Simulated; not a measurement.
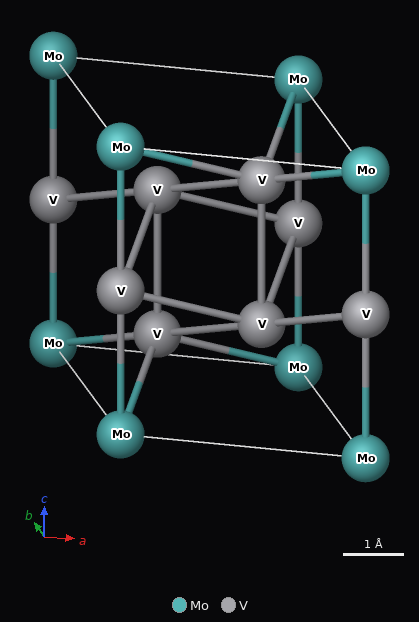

The input geometry (ball-and-stick view of the cell of the calculation, seen at an oblique angle).

## V$_{5}$Mo: geometry relaxation (part 1 of 2)

The run: geometry relaxation of V$_{5}$Mo (P-3m1, 6 atoms in the cell). Method and program: DFT PBE, scalar-relativistic, plane waves, PAW, no spin polarisation.

The structure derives from an entry of the Crystallography Open Database. It belongs to a series of runs on one base structure; here: superlattice of 1 and 5 planes along [1 1 1].

### What the program printed
```
Engine: dft, x86_64-unknown-linux-gnu
Pseudopotentials: kind: paw
Pseudopotential: Mo, paw, valence charge 14, recommended cutoff 420 eV (normal), Mo.paw
Pseudopotential: V, paw, valence charge 13, recommended cutoff 420 eV (normal), V.paw
Functional definition: PBE
  parameter kappa = 0.804
  parameter beta = 0.06672455060314922
  exchange = pbe_x(kappa = kappa, mu = beta*pi^2/3)
  correlation = pbe_c(beta = beta)
Crystal: 6 atoms, lattice volume = 82.980 Å³
Basis set: ecut = 420 eV, 1607 PW (Γ), exchange–correlation on 60×60×72 points (8 copies of the dense FFT grid, shifted against one another)
Bands: 48, of which v1, the nominal top of the filled ones, is band 40 counted from 1 (39 counted from 0)
Symmetry: 12 space group operations
Space group: P-3m1 (ITA 164), of the structure as read, at distance tolerance 4.4e-5 Å
k-points: 131 of 1152
Non-local potential: Mo, projectors of the file, l = 0: 3, l = 1: 2, l = 2: 2, l = 3: 1
Non-local potential: V, projectors of the file, l = 0: 3, l = 1: 2, l = 2: 3, l = 3: 1
PAW form: soft (Blöchl's): semilocal exchange-correlation on the pseudo side does not see the compensation charge
PAW one-centre angular grid: Mo, 590 points (default); XC on 64 Gauss nodes
PAW one-centre angular grid: V, 590 points (default); XC on 64 Gauss nodes
Initial density: superposition of atomic densities (neutral atoms: chi_scale 0, normalization atom), corrected by the library's trained network
Initial wavefunctions: pseudopotential atomic-orbital guess
Functional: x = pbe(κ = 0.804, μ = 0.2195149727645171), c = pbe(β = 0.06672455060314922)
SCF iter   1: F=—  HF=-19518.358562 eV  |F-HF|=—  |Δ(HF+E_count)|=         —  Δρ=6.30e-3  dr2=2.84e-2  ethr=1.77e-3  ⟨swp⟩=4.3  Hψ=20233  notcnv=0
preconditioner: auto → Kerker (q_TF=auto, 2.706 Å⁻¹)  [metal: Δε(μ)=0.004 eV  Ē_g=3.256 eV  σ=0.100 eV  W_gap=0.02  n_scr=22 (ndim 8)  ℏωp=22.7 eV  f_vac=0.000  D(μ)=9.68/eV (n_scr^D=120)]
SCF iter   2: F=—  HF=-19518.357432 eV  |F-HF|=—  |Δ(HF+E_count)|=   1.13e-3  Δρ=3.04e-3  dr2=4.42e-3  ethr=3.59e-5  ⟨swp⟩=1.3  Hψ=7398  notcnv=0  defer=1
SCF iter   3: F=—  HF=-19518.357390 eV  |F-HF|=—  |Δ(HF+E_count)|=   4.21e-5  Δρ=6.71e-4  dr2=1.99e-4  ethr=5.60e-6  ⟨swp⟩=1.8  Hψ=6498  notcnv=0  defer=1
SCF iter   4: F=—  HF=-19518.357403 eV  |F-HF|=—  |Δ(HF+E_count)|=   1.33e-5  Δρ=1.21e-4  dr2=9.01e-6  ethr=2.51e-7  ⟨swp⟩=2.6  Hψ=9019  notcnv=0  defer=1
SCF iter   5: F=—  HF=-19518.357554 eV  |F-HF|=—  |Δ(HF+E_count)|=   1.50e-4  Δρ=3.14e-5  dr2=5.86e-7  ethr=1.14e-8  ⟨swp⟩=2.0  Hψ=7892  notcnv=0  defer=1
SCF iter   6: F=—  HF=-19518.357554 eV  |F-HF|=—  |Δ(HF+E_count)|=   4.25e-8  Δρ=1.21e-5  dr2=1.32e-7  ethr=1.27e-10  ⟨swp⟩=11.3  Hψ=38764  notcnv=0
SCF iter   7: F=-19518.357554 eV  HF=-19518.357554 eV  |F-HF|=7.46e-9  |Δ(HF+E_count)|=   4.94e-9  Δρ=3.61e-6  dr2=8.72e-9  ethr=1.27e-10  ⟨swp⟩=7.0  Hψ=31403  notcnv=0
SCF 1 converged in 7 iterations: F = -19518.357554 eV  dr2 = 8.72e-9
  greatest PAW one-centre occupation: 1.000 electrons in one spin orbital (limit 2), on the V atom at site 4 (counted from 0), in its partial waves of l = 0
relax step   1: F+E_penalty+E_count = -19518.35755355 eV  Δ(F+E_penalty+E_count) = +0.000e0 eV  max|allowed force component| = 5.554e-1 eV/Å  Δτ_max = 0.0000 Å  P = -0.156 GPa  Ω = 82.980 Å³  (7 SCF iters, dr2 threshold 1.00e-7 eV, accepted)
Crystal: 6 atoms, lattice volume = 82.889 Å³
Initial density: handed on by an earlier stage of this run
Initial wavefunctions: those handed on with the density
iter 1 solved again at ethr=3.03e-4 eV; its pass at ethr=3.10e-3 eV (dr2=2.39e-1 eV) is discarded
SCF iter   1: F=—  HF=-19518.408705 eV  |F-HF|=—  |Δ(HF+E_count)|=         —  Δρ=1.10e-2  dr2=2.41e-1  ethr=3.03e-4  ⟨swp⟩=1.1  Hψ=27782  notcnv=0
preconditioner: auto → Kerker (q_TF=auto, 2.707 Å⁻¹)  [metal: Δε(μ)=0.002 eV  Ē_g=3.260 eV  σ=0.100 eV  W_gap=0.01  n_scr=22 (ndim 8)  ℏωp=22.7 eV  f_vac=0.000  D(μ)=8.93/eV (n_scr^D=108)]
SCF iter   2: F=—  HF=-19518.396817 eV  |F-HF|=—  |Δ(HF+E_count)|=   1.19e-2  Δρ=4.79e-3  dr2=5.54e-2  ethr=3.03e-4  ⟨swp⟩=1.0  Hψ=6288  notcnv=0
SCF iter   3: F=—  HF=-19518.392134 eV  |F-HF|=—  |Δ(HF+E_count)|=   4.68e-3  Δρ=7.22e-4  dr2=9.46e-4  ethr=7.01e-5  ⟨swp⟩=1.5  Hψ=6390  notcnv=0
SCF iter   4: F=—  HF=-19518.392002 eV  |F-HF|=—  |Δ(HF+E_count)|=   1.32e-4  Δρ=1.74e-4  dr2=3.10e-5  ethr=1.20e-6  ⟨swp⟩=2.0  Hψ=8342  notcnv=0
SCF iter   5: F=—  HF=-19518.392065 eV  |F-HF|=—  |Δ(HF+E_count)|=   6.28e-5  Δρ=6.01e-5  dr2=3.97e-6  ethr=3.92e-8  ⟨swp⟩=2.0  Hψ=7846  notcnv=0
SCF iter   6: F=-19518.392064 eV  HF=-19518.392065 eV  |F-HF|=4.38e-7  |Δ(HF+E_count)|=   1.59e-7  Δρ=2.29e-5  dr2=4.94e-7  ethr=7.59e-10  ⟨swp⟩=11.3  Hψ=41264  notcnv=0
SCF 2 converged in 6 iterations: F = -19518.392064 eV  dr2 = 4.94e-7
relax step   2: F+E_penalty+E_count = -19518.39206445 eV  Δ(F+E_penalty+E_count) = -3.451e-2 eV  max|allowed force component| = 1.464e-1 eV/Å  Δτ_max = 0.0511 Å  P = -0.032 GPa  Ω = 82.889 Å³  energy of the carried Pulay correction = +4.717e-5 eV  (6 SCF iters, dr2 threshold 6.00e-7 eV, accepted)
Crystal: 6 atoms, lattice volume = 82.860 Å³
iter 1 solved again at ethr=4.13e-5 eV; its pass at ethr=3.10e-3 eV (dr2=3.26e-2 eV) is discarded
SCF iter   1: F=—  HF=-19518.396931 eV  |F-HF|=—  |Δ(HF+E_count)|=         —  Δρ=3.70e-3  dr2=3.25e-2  ethr=4.13e-5  ⟨swp⟩=1.0  Hψ=24405  notcnv=0
preconditioner: auto → Kerker (q_TF=auto, 2.707 Å⁻¹)  [metal: Δε(μ)=0.010 eV  Ē_g=3.259 eV  σ=0.100 eV  W_gap=0.05  n_scr=22 (ndim 8)  ℏωp=22.7 eV  f_vac=0.000  D(μ)=8.85/eV (n_scr^D=108)]
SCF iter   2: F=—  HF=-19518.395230 eV  |F-HF|=—  |Δ(HF+E_count)|=   1.70e-3  Δρ=1.65e-3  dr2=8.01e-3  ethr=4.11e-5  ⟨swp⟩=1.0  Hψ=6288  notcnv=0
SCF iter   3: F=—  HF=-19518.394458 eV  |F-HF|=—  |Δ(HF+E_count)|=   7.72e-4  Δρ=2.62e-4  dr2=1.37e-4  ethr=1.01e-5  ⟨swp⟩=1.5  Hψ=6404  notcnv=0
SCF iter   4: F=—  HF=-19518.394475 eV  |F-HF|=—  |Δ(HF+E_count)|=   1.73e-5  Δρ=7.13e-5  dr2=5.11e-6  ethr=1.74e-7  ⟨swp⟩=2.0  Hψ=8343  notcnv=0
iter 5 did not close the SCF: its close was put off for the readings that it lacked (scf_convergence_deferred on its scf_iter line)
SCF iter   5: F=-19518.394474 eV  HF=-19518.394475 eV  |F-HF|=3.64e-7  |Δ(HF+E_count)|=   3.28e-7  Δρ=2.32e-5  dr2=5.02e-7  ethr=6.46e-9  ⟨swp⟩=2.0  Hψ=8160  notcnv=0
SCF iter   6: F=-19518.394475 eV  HF=-19518.394475 eV  |F-HF|=6.97e-8  |Δ(HF+E_count)|=   2.02e-8  Δρ=9.37e-6  dr2=8.62e-8  ethr=6.35e-10  ⟨swp⟩=7.8  Hψ=38877  notcnv=0
SCF 3 converged in 6 iterations: F = -19518.394475 eV  dr2 = 8.62e-8
relax step   3: F+E_penalty+E_count = -19518.39447474 eV  Δ(F+E_penalty+E_count) = -2.410e-3 eV  max|allowed force component| = 6.081e-3 eV/Å  Δτ_max = 0.0167 Å  P = +0.050 GPa  Ω = 82.860 Å³  energy of the carried Pulay correction = +6.195e-5 eV  (6 SCF iters, dr2 threshold 6.00e-7 eV, accepted)
Crystal: 6 atoms, lattice volume = 82.896 Å³
iter 1 solved again at ethr=7.89e-8 eV; its pass at ethr=3.10e-3 eV (dr2=6.23e-5 eV) is discarded
SCF iter   1: F=—  HF=-19518.394422 eV  |F-HF|=—  |Δ(HF+E_count)|=         —  Δρ=1.62e-4  dr2=6.15e-5  ethr=7.89e-8  ⟨swp⟩=1.1  Hψ=23891  notcnv=0
preconditioner: auto → Kerker (q_TF=auto, 2.706 Å⁻¹)  [metal: Δε(μ)=0.003 eV  Ē_g=3.259 eV  σ=0.100 eV  W_gap=0.02  n_scr=22 (ndim 8)  ℏωp=22.7 eV  f_vac=0.000  D(μ)=8.87/eV (n_scr^D=108)]
SCF iter   2: F=—  HF=-19518.394478 eV  |F-HF|=—  |Δ(HF+E_count)|=   5.58e-5  Δρ=7.10e-5  dr2=1.37e-5  ethr=7.79e-8  ⟨swp⟩=1.0  Hψ=6288  notcnv=0
SCF iter   3: F=—  HF=-19518.394463 eV  |F-HF|=—  |Δ(HF+E_count)|=   1.47e-5  Δρ=1.23e-5  dr2=2.80e-7  ethr=1.73e-8  ⟨swp⟩=1.6  Hψ=6448  notcnv=0
SCF iter   4: F=—  HF=-19518.394463 eV  |F-HF|=—  |Δ(HF+E_count)|=   7.77e-7  Δρ=4.06e-6  dr2=1.46e-8  ethr=3.55e-10  ⟨swp⟩=2.0  Hψ=8336  notcnv=0
iter 5 did not close the SCF: its close was put off for the readings that it lacked (scf_convergence_deferred on its scf_iter line)
SCF iter   5: F=-19518.394463 eV  HF=-19518.394463 eV  |F-HF|=3.75e-10  |Δ(HF+E_count)|=   2.59e-9  Δρ=9.39e-7  dr2=6.97e-10  ethr=1.84e-11  ⟨swp⟩=2.0  Hψ=8198  notcnv=0
SCF iter   6: F=-19518.394463 eV  HF=-19518.394463 eV  |F-HF|=8.73e-11  |Δ(HF+E_count)|=  3.64e-12  Δρ=3.61e-7  dr2=1.21e-10  ethr=1.00e-12  ⟨swp⟩=4.1  Hψ=27003  notcnv=0
SCF 4 converged in 6 iterations: F = -19518.394463 eV  dr2 = 1.21e-10
relax step   4: F+E_penalty+E_count = -19518.39446258 eV  Δ(F+E_penalty+E_count) = +1.216e-5 eV  max|allowed force component| = 4.578e-4 eV/Å  Δτ_max = 0.0007 Å  P = -0.036 GPa  Ω = 82.896 Å³  energy of the carried Pulay correction = +4.358e-5 eV  (6 SCF iters, dr2 threshold 6.57e-9 eV, accepted)
Initial wavefunctions: pseudopotential atomic-orbital guess (no wavefunctions were taken with the density)
iter 1 solved again at ethr=1.36e-7 eV; its pass at ethr=3.10e-3 eV (dr2=1.08e-4 eV) is discarded
SCF iter   1: F=—  HF=-19518.394364 eV  |F-HF|=—  |Δ(HF+E_count)|=         —  Δρ=3.20e-6  dr2=2.27e-9  ethr=1.36e-7  ⟨swp⟩=3.1  Hψ=35082  notcnv=0
eigensolver tolerance schedule: the retry pair's looser diagonalisation over-reported the residual by 47555.86 of it (diagonalisation noise at an unbounded share of the residual, at the tolerance the schedule requests for it); recorded, not acted on — ethr = c·dr2/N_el stays at c = 1.0e-1
SCF iter   2: F=—  HF=-19518.394408 eV  |F-HF|=—  |Δ(HF+E_count)|=   4.41e-5  Δρ=1.71e-6  dr2=1.03e-9  ethr=2.87e-12  ⟨swp⟩=2.9  Hψ=12457  notcnv=0
SCF iter   3: F=—  HF=-19518.394408 eV  |F-HF|=—  |Δ(HF+E_count)|=  2.22e-10  Δρ=8.16e-7  dr2=1.95e-10  ethr=1.31e-12  ⟨swp⟩=1.0  Hψ=6292  notcnv=0
iter 4 did not close the SCF: its close was put off for the readings that it lacked (scf_convergence_deferred on its scf_iter line)
SCF iter   4: F=-19518.394408 eV  HF=-19518.394408 eV  |F-HF|=3.64e-12  |Δ(HF+E_count)|=  5.09e-11  Δρ=6.88e-8  dr2=2.34e-12  ethr=1.00e-12  ⟨swp⟩=1.3  Hψ=6332  notcnv=0
iter 5 did not close the SCF: its close was put off for the readings that it lacked (scf_convergence_deferred on its scf_iter line)
SCF iter   5: F=-19518.394408 eV  HF=-19518.394408 eV  |F-HF|=0.00e0  |Δ(HF+E_count)|=  3.64e-12  Δρ=3.92e-8  dr2=1.18e-12  ethr=1.00e-12  ⟨swp⟩=1.0  Hψ=6288  notcnv=0
iter 6 did not close the SCF: its close was put off for the readings that it lacked (scf_convergence_deferred on its scf_iter line)
SCF iter   6: F=-19518.394408 eV  HF=-19518.394408 eV  |F-HF|=3.64e-12  |Δ(HF+E_count)|=    0.00e0  Δρ=9.03e-9  dr2=5.24e-14  ethr=1.00e-12  ⟨swp⟩=1.0  Hψ=6288  notcnv=0
iter 7 did not close the SCF: its close was put off for the readings that it lacked (scf_convergence_deferred on its scf_iter line)
SCF iter   7: F=-19518.394408 eV  HF=-19518.394408 eV  |F-HF|=0.00e0  |Δ(HF+E_count)|=    0.00e0  Δρ=3.01e-9  dr2=7.89e-15  ethr=1.00e-12  ⟨swp⟩=1.0  Hψ=6288  notcnv=0
SCF iter   8: F=-19518.394408 eV  HF=-19518.394408 eV  |F-HF|=0.00e0  |Δ(HF+E_count)|=    0.00e0  Δρ=1.33e-9  dr2=1.38e-15  ethr=1.00e-12  ⟨swp⟩=1.8  Hψ=13607  notcnv=0
SCF 5 converged in 8 iterations: F = -19518.394408 eV  dr2 = 1.38e-15
relax step   5: F+E_penalty+E_count = -19518.39440765 eV  Δ(F+E_penalty+E_count) = +5.493e-5 eV  max|allowed force component| = 4.593e-4 eV/Å  Δτ_max = 0.0000 Å  P = -0.035 GPa  Ω = 82.896 Å³  stress off target by 3.65e-2 GPa  SCF on the basis re-selected at this cell (its energy is not comparable with the rows above)  (8 SCF iters)
```

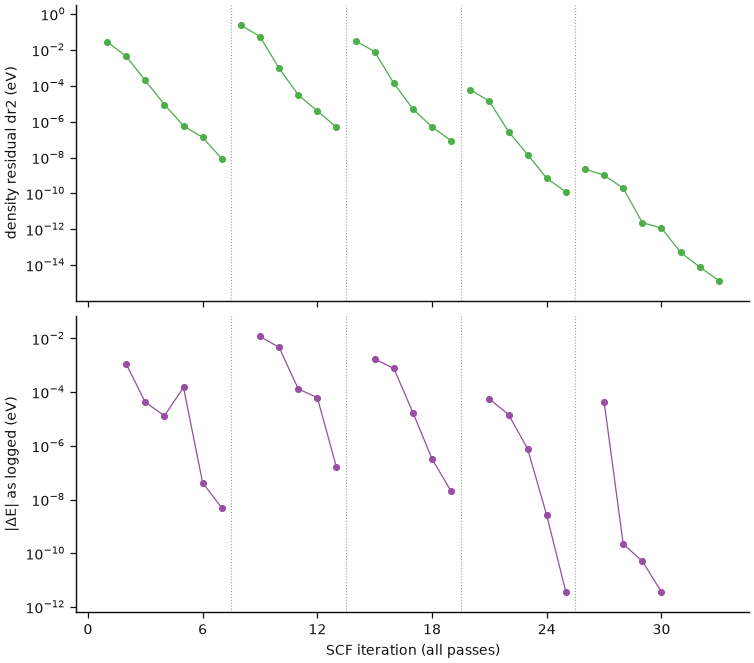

Convergence of the self-consistent field: density residual dr2 and size of the energy change against the SCF iteration. The dotted lines part the SCF passes of the relaxation: geometry steps, rejected trials and re-solves on a re-selected basis. The 5 passes take 6 to 8 iterations each, 33 in all.

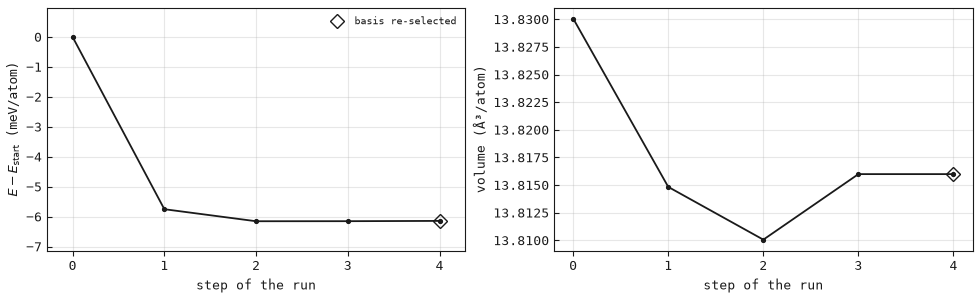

Progress of the relaxation, step by step (the first geometry is step 0 here and step 1 in the log).

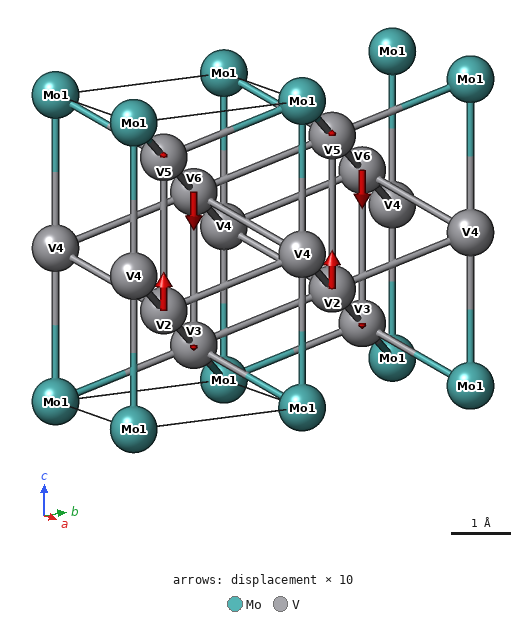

The starting structure with the displacements as red arrows, magnified 10 times (ball-and-stick view of the cell of the calculation, repeated 1 × 2 × 1, seen slightly off an axis). The largest moves relative to the cell, 0.067 Å, are those of V2 and V6. Mo stays in place. The drawn cell changes as follows: a = b 4.277 → 4.276 Å (0.0 %), c 5.238 → 5.236 Å (0.0 %); the volume changes by −0.1 %. Among the contacts that change: V2–V5 2.619 → 2.561 Å, V2–V3 2.619 → 2.645 Å, V2–V4 2.619 → 2.597 Å, Mo1–V3 2.619 → 2.615 Å. The space group stays P-3m1 (No. 164). Over 3 geometry steps the energy falls by 6.2 meV per atom. The largest force component goes from 0.56 to 0.00046 eV/Å. Pressure: −0.16 GPa at the start and −0.03 GPa at the end. A last SCF at the same geometry on a re-selected plane-wave basis shifts the energy by +0.0 meV per atom. (Atoms are counted from 1 in the order of the input.)

```
basis re-selected at this cell: Δ(F+E_penalty+E_count) = +5.493e-5 eV, ΔP = +0.001 GPa vs the last step (what re-selecting the basis moved, of the pressure what is left beyond the Pulay correction that the steps carried, after the strain that the cell walked since its last selection, with what the two solves' SCF thresholds leave and, on support functions, any second-order correction that the steps lacked; it is no measure of the basis error at this ecutwfc). This SCF's stress stands 3.65e-2 GPa from its target on what of the cell is left free (relax.cell.stress_tol is 5.00e-2 GPa) and its largest allowed force component is 4.59e-4 eV/Å (relax.f_tol is 1.00e-2 eV/Å): within both
SCF converged after 8 iterations
Free energy (F): -19518.394408 eV
Harris-Foulkes:  -19518.394408 eV  (|F-HF|=0.00e0)
Internal energy: -19518.350068 eV  (E = F + TS)
E sigma→0 (E₀):  -19518.372238 eV
Entropy (-TS):   -0.044339 eV (-7.390 meV/atom)
Fermi energy:    17.309660 eV
```

Run time: a run of the PBE cell relaxation behind this (6 atoms in its input) took 2.3 min of wall time on 2 threads of Intel Xeon at 2.7 GHz, with a peak memory of 0.71 GiB. The command was `dft run input.yaml --threads 2 --pin off --max-ram 5120MiB --backend cpu --events-out ev --progress --plain --runs-dir out`. The host was shared, and the program was a development build.
